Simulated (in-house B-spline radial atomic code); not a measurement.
The Li²⁺ ion in the configuration 1s1 (high spin). All runs are non-relativistic, spin-polarised and spherical, computed with an in-house B-spline radial code. Wanted, and plotted below: the eigenvalue (eV) of the 1s up orbital by 5 methods.

The deepest is r2SCAN0 (−109.8) and the shallowest LDA (PW92) (−102.0), a spread of 7.82 eV. In order (eV): r2SCAN0 (−109.8), M06-L (−105.7), revTPSS (−105.1), BLYP (−103.6), LDA (PW92) (−102.0). On the whole, exact exchange removes self-interaction and deepens occupied levels.

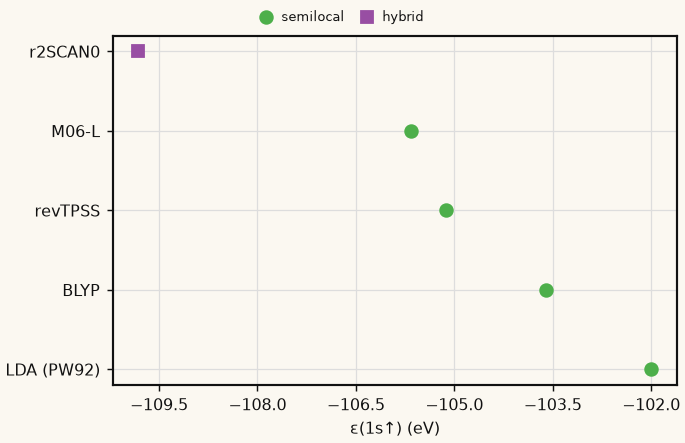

Cost: 5 timed runs behind this needed 0.02 to 0.04 s of wall time each (median 0.03 s), on one thread (processor not recorded).
